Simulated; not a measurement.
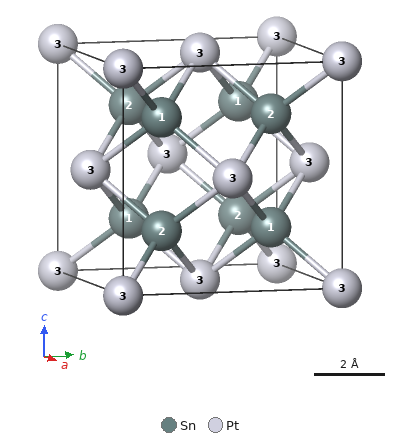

Fig. 1: The input geometry (ball-and-stick view of the cell 4 times as large as that of the calculation, set on its symmetry axes, seen slightly off an axis; atoms are numbered from 1 in the order of the input). Near neighbours in the crystal (not all of them lie inside the picture): Sn has 4 Pt at 2.84 Å; Pt has 8 Sn at 2.84 Å.

**Sn$_{2}$Pt: single-point calculation**

System: Sn$_{2}$Pt (Fm-3m, 3 atoms in the cell).
Method: DFT, PBE, plane waves, PAW, no spin polarisation.

The structure derives from an entry of the Crystallography Open Database. Figures and captions count atoms from 1; the log counts them from 0 in places.

### Input file
```yaml
crystal:
  lattice:
    - [0.0, 3.2767663787, 3.2767663787]
    - [3.2767663787, 0.0, 3.2767663787]
    - [3.2767663787, 3.2767663787, 0.0]
  atoms:
    - { symbol: Sn, position: [0.25, 0.25, 0.25] }
    - { symbol: Sn, position: [0.75, 0.75, 0.75] }
    - { symbol: Pt, position: [0.0, 0.0, 0.0] }
basis:
  ecutwfc: "200 eV"
kpoints:
  mp_grid: { grid: [10, 10, 10] }
hamiltonian:
  xc: pbe
scf:
  occupations: { method: gaussian, width: 0.1 }
output:
  forces: true
  eigenvalues: true
  stress: true
```

Command:
```bash
dft run input.yaml --threads 2 --pin off --max-ram 5120MiB --backend cpu --events-out ev --progress --plain --runs-dir out
```

### What the program printed
```
Warning: basis.ecutwfc = 200 eV is below the records' recommended 420 eV, and the density's cutoff is lower with it unless basis.ecutrho_ratio is high enough to keep the records' density cutoff: compare with a run at a higher cutoff
Engine: dft, aarch64-unknown-linux-gnu
Pseudopotentials: kind: paw
Pseudopotential: Sn, paw, valence charge 14, recommended cutoff 420 eV (normal), Sn.paw
Pseudopotential: Pt, paw, valence charge 18, recommended cutoff 420 eV (normal), Pt.paw
Functional definition: PBE
  parameter kappa = 0.804
  parameter beta = 0.06672455060314922
  exchange = pbe_x(kappa = kappa, mu = beta*pi^2/3)
  correlation = pbe_c(beta = beta)
Crystal: 3 atoms, lattice volume = 70.367 Å³
Basis set: ecut = 200 eV, 459 PW (Γ), exchange–correlation on 48×48×48 points (8 copies of the dense FFT grid, shifted against one another)
Bands: 28, of which v1, the nominal top of the filled ones, is band 23 counted from 1 (22 counted from 0)
Symmetry: 48 space group operations
Space group: Fm-3m (ITA 225), of the structure as read, at distance tolerance 4.1e-5 Å
k-points: 47 of 1000
Non-local potential: Sn, projectors of the file, l = 0: 2, l = 1: 2, l = 2: 2, l = 3: 2
Non-local potential: Pt, projectors of the file, l = 0: 3, l = 1: 2, l = 2: 2, l = 3: 1
PAW form: soft (Blöchl's): semilocal exchange-correlation on the pseudo side does not see the compensation charge
PAW one-centre angular grid: Sn, 590 points (default); XC on 64 Gauss nodes
PAW one-centre angular grid: Pt, 590 points (default); XC on 64 Gauss nodes
Initial density: superposition of atomic densities (neutral atoms: chi_scale 0, normalization atom), corrected by the library's trained network
Initial wavefunctions: pseudopotential atomic-orbital guess
Functional: x = pbe(κ = 0.804, μ = 0.2195149727645171), c = pbe(β = 0.06672455060314922)
SCF iter   1: F=—  HF=-24553.412925 eV  |F-HF|=—  |Δ(HF+E_count)|=         —  Δρ=8.76e-2  dr2=3.02e0  ethr=1.77e-3  ⟨swp⟩=5.7  Hψ=4989  notcnv=0
preconditioner: auto → Kerker (q_TF=auto, 2.542 Å⁻¹)  [metal: Δε(μ)=0.072 eV  Ē_g=16.748 eV  σ=0.100 eV  W_gap=0.39  n_scr=14 (ndim 8)  ℏωp=27.3 eV  f_vac=0.045  D(μ)=0.94/eV (n_scr^D=0)]
SCF iter   2: F=—  HF=-24552.189140 eV  |F-HF|=—  |Δ(HF+E_count)|=    1.22e0  Δρ=3.86e-2  dr2=3.83e-1  ethr=1.77e-3  ⟨swp⟩=2.0  Hψ=2962  notcnv=0  defer=27
SCF iter   3: F=—  HF=-24552.020322 eV  |F-HF|=—  |Δ(HF+E_count)|=   1.69e-1  Δρ=1.14e-2  dr2=3.99e-2  ethr=8.32e-4  ⟨swp⟩=2.0  Hψ=2578  notcnv=0  defer=27
SCF iter   4: F=—  HF=-24552.010377 eV  |F-HF|=—  |Δ(HF+E_count)|=   9.95e-3  Δρ=1.26e-3  dr2=9.14e-4  ethr=8.68e-5  ⟨swp⟩=2.4  Hψ=2324  notcnv=0  defer=27
SCF iter   5: F=—  HF=-24552.010318 eV  |F-HF|=—  |Δ(HF+E_count)|=   5.88e-5  Δρ=2.29e-4  dr2=4.08e-5  ethr=1.99e-6  ⟨swp⟩=2.0  Hψ=2360  notcnv=0  defer=27
SCF iter   6: F=—  HF=-24552.010370 eV  |F-HF|=—  |Δ(HF+E_count)|=   5.26e-5  Δρ=8.19e-5  dr2=9.27e-6  ethr=8.87e-8  ⟨swp⟩=2.1  Hψ=1779  notcnv=0  defer=27
SCF iter   7: F=—  HF=-24552.010384 eV  |F-HF|=—  |Δ(HF+E_count)|=   1.34e-5  Δρ=3.62e-5  dr2=2.11e-6  ethr=2.02e-8  ⟨swp⟩=2.0  Hψ=1712  notcnv=0  defer=27
SCF iter   8: F=-24552.010384 eV  HF=-24552.010384 eV  |F-HF|=6.13e-9  |Δ(HF+E_count)|=   7.05e-7  Δρ=9.94e-6  dr2=9.25e-8  ethr=2.17e-10  ⟨swp⟩=5.6  Hψ=5267  notcnv=0
SCF 1 converged in 8 iterations: F = -24552.010384 eV  dr2 = 9.25e-8
  greatest PAW one-centre occupation: 1.031 electrons in one spin orbital (limit 2), on the Sn atom at site 1 (counted from 0), in its partial waves of l = 2
```

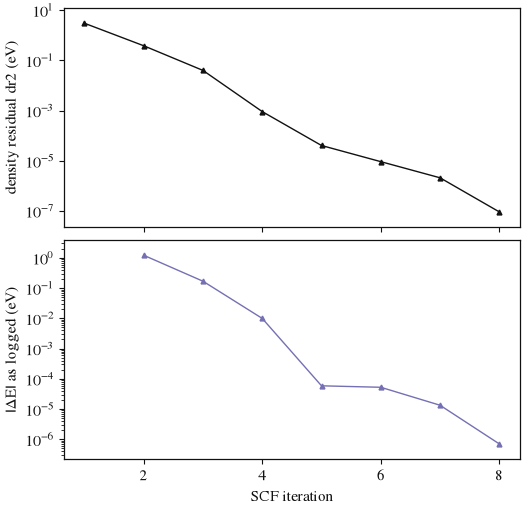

Fig. 2: Convergence of the self-consistent field: density residual dr2 and size of the energy change against the SCF iteration. The residual falls at every step.

```
SCF converged after 8 iterations
Free energy (F): -24552.010384 eV
Harris-Foulkes:  -24552.010384 eV  (|F-HF|=6.13e-9)
Internal energy: -24552.004885 eV  (E = F + TS)
E sigma→0 (E₀):  -24552.007635 eV
Entropy (-TS):   -0.005499 eV (-1.833 meV/atom)
Fermi energy:    13.433847 eV
--- Per-component energies (eV) ---
  E_band       = -438.876518
  E_kinetic    = 1076.715745
  E_local      = -3900.634026  (includes V_loc(G=0)·N_el)
  E_nonlocal   = 78.570675
  E_hartree    = 1900.410938
  E_xc         = -1040.676248
  E_vxc        = -512.067887  (∫ρ·V_xc dr)
  E_paw        = -17702.522819  (= ΣΔE_a)
  E_vpaw       = -982.290683  (= ΣTr[D̂ρ^β])
  E_aug_tail   = -0.000983  (compensation charges beyond the density's cutoff)
  E_ewald      = -4963.868168
  E_smearing   = -0.005499  (= −TS)
  E_closure    = 0.000000  (closes the sum)
  Σ components = -24552.010384   (vs F -24552.010384, Δ=0.00e0)
--- Forces (eV/Å), atoms counted from 1 ---
  atom   1  Sn     0.00000000     0.00000000     0.00000000
  atom   2  Sn     0.00000000     0.00000000     0.00000000
  atom   3  Pt    -0.00000000     0.00000000    -0.00000000
  max |Σ_I F_I| component: 6.48e-17 eV/Å
--- Stress (GPa, compression-positive) ---
       -6.167848      -0.000000       0.000000
       -0.000000      -6.167848      -0.000000
       -0.000000      -0.000000      -6.167848
  P = ⅓ Tr σ = -6.1678 GPa (-61.678 kbar)
--- Band table (eV; the first three rows and the last of 47) ---
  k-point 0: bands = ["-87.8638", "-40.9015", "-40.9015", "-40.9015", "-9.4355", "-9.4355", "-9.3828", "-9.3828", "-9.3828", "-8.8451", "-8.8451", "-8.8451", "-8.7259", "-8.7259", "2.1642", "8.7485", "8.7485", "8.7485", "10.2085", "10.2215", "10.2215", "15.8612", "15.8612", "15.8612", "16.4466", "16.4466", "16.4466", "17.5884"]
  k-point 1: bands = ["-87.8563", "-40.8882", "-40.8797", "-40.8797", "-9.3896", "-9.3896", "-9.2272", "-9.2272", "-9.2151", "-9.1281", "-8.9284", "-8.9284", "-8.8107", "-8.8107", "2.2894", "8.2328", "8.8180", "8.8180", "10.2054", "10.2054", "10.6864", "14.3582", "15.4039", "15.4039", "16.4137", "16.6164", "16.6164", "17.5123"]
  k-point 2: bands = ["-87.8699", "-40.9676", "-40.8842", "-40.8842", "-9.3110", "-9.3110", "-9.2000", "-9.1669", "-9.1669", "-9.1554", "-9.1554", "-9.1456", "-8.9024", "-8.9024", "2.6273", "7.4212", "8.9080", "8.9080", "10.1059", "10.1059", "11.2608", "13.0068", "14.6001", "14.6001", "15.9051", "16.5548", "16.5548", "17.7522"]
  k-point 46: bands = ["-87.8752", "-40.9365", "-40.9360", "-40.8993", "-9.2277", "-9.2263", "-9.1969", "-9.1556", "-9.1378", "-9.1091", "-9.0943", "-9.0888", "-9.0845", "-9.0607", "5.4155", "5.7489", "7.6325", "8.7439", "9.9875", "10.1074", "10.2362", "10.3026", "11.4155", "14.6701", "16.5660", "17.2508", "19.3039", "19.9124"]
```

### Summary

| quantity | value |
| --- | --- |
| outcome | converged |
| space group (tolerance 0.01 Å) | Fm-3m (225) |
| electrons treated | 46 |
| free energy | −24552.0104 eV |
| Fermi energy | 13.434 eV |
| gap on the k-point mesh | none (metallic) |
| pressure | −6.17 GPa |
| largest force (length of the vector) | under 0.001 eV/Å |
| hardware | 2 threads of Arm Neoverse V2, 24 GiB of memory available, shared host |
| wall time | 0.94 s (CPU time 1.8 s) |
| peak memory | 0.31 GiB |

### Remarks

Settings chosen away from the usual ones: basis.ecutwfc set to 200 eV (from 420). These settings are looser than, or depart from, a standard set-up, so the numbers are not reference values for this system. Warnings of the run: the cutoff is below the recommended one. Spin–orbit coupling is left out, which matters for Pt.
